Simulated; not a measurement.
# Li vacancy in LiF: how the atoms around it move

A Li vacancy in LiF, a crystal with space group Fm3̄m: charge state +1, in a supercell of 53 atoms. The atoms were relaxed with PBEsol.

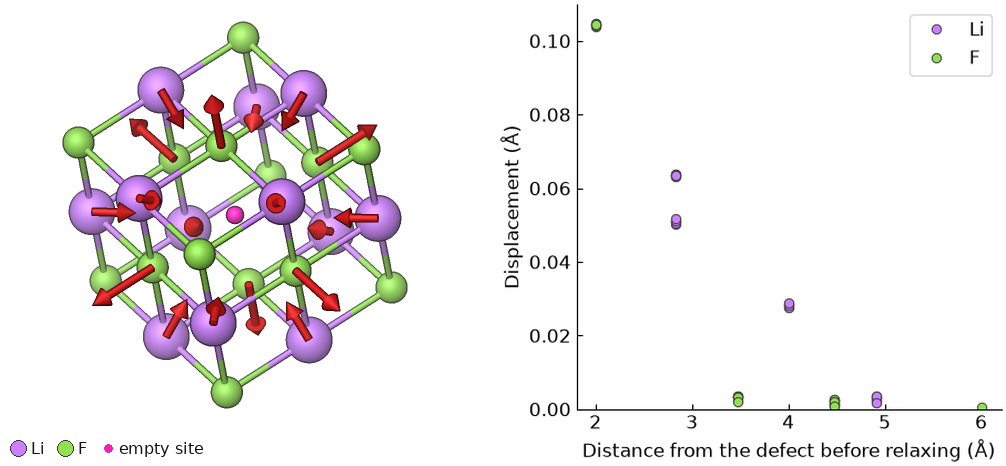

Left: the surroundings of the defect before relaxing, with arrows 14 times as long as the displacements. Right: how far each atom moves.

The nearest neighbours of the empty site are six F. Their distance from it grows from 2.00 to 2.11 Å on average. The largest displacement is 0.10 Å; beyond 4.2 Å, half the shortest distance between a defect and its periodic image, no atom moves by more than 0.01 Å.

Cost of the run (relaxation of atoms, PBEsol, Li26F27, 53 atoms, charge +1, k-mesh 1×1×1, cutoff 420 eV): 31 s of wall time on 4 threads of Arm Neoverse V1, shared host.
